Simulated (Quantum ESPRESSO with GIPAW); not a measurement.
# Chemical-shift anisotropy of ¹⁹F in BeF₂

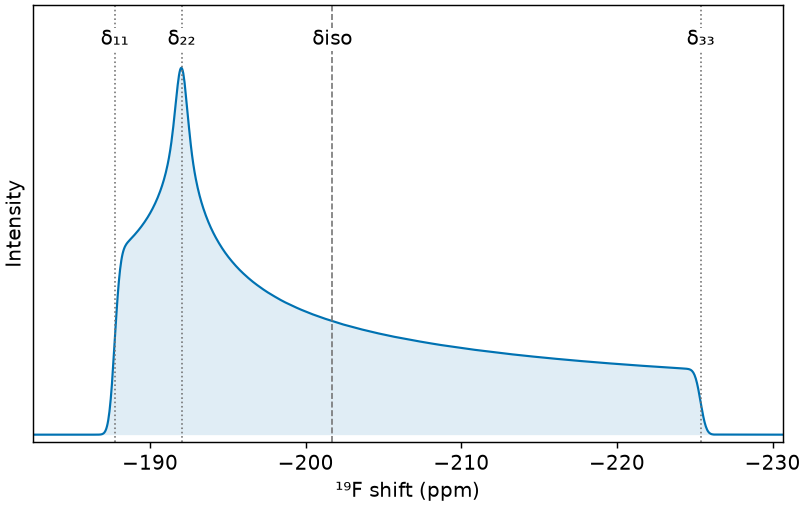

BeF₂ (space group P3₁21, No. 152). The magnetic shielding tensors come from a GIPAW calculation (PBE, Quantum ESPRESSO), after the atoms had been relaxed in the given cell. A straight line, fitted to 7 measured shifts of other solids with a scatter of 6.5 ppm, turns shielding into shift; the zero is CFCl₃. The plot shows what the F site would give in a powder that doesn't spin, from the shielding tensor alone; couplings to other nuclei are left out, and 0.69 ppm of broadening is added. The tensor is scaled by the slope of the line, as the shift is.

Each F atom has two Be at 1.56 Å. The pattern begins at δ₁₁ = −187.7 ppm, peaks at δ₂₂ = −192.0 ppm and ends at δ₃₃ = −225.4 ppm: the shifts with the field along each of the tensor's own axes. The span is 37.7 ppm and the skew 0.77; the mean of the three, −201.7 ppm, is where the line stands under fast magic-angle spinning.

Measured cost of this study's runs, whether or not they are used above (PBE, BeF2, 9 atoms, k-mesh 4×4×3, cutoff 55 Ry), all on 4 MPI ranks of Arm Neoverse V2, shared host:

| program | run | wall time |
| --- | --- | --- |
| Quantum ESPRESSO's pw.x | SCF | 17 s |
| Quantum ESPRESSO's gipaw.x | NMR shieldings | 2.4 min |

Each time is that of one step. Some steps read the files of earlier runs, which need not all be listed here.

[This study's Quantum ESPRESSO runs used a patched development version (8.0dev).]
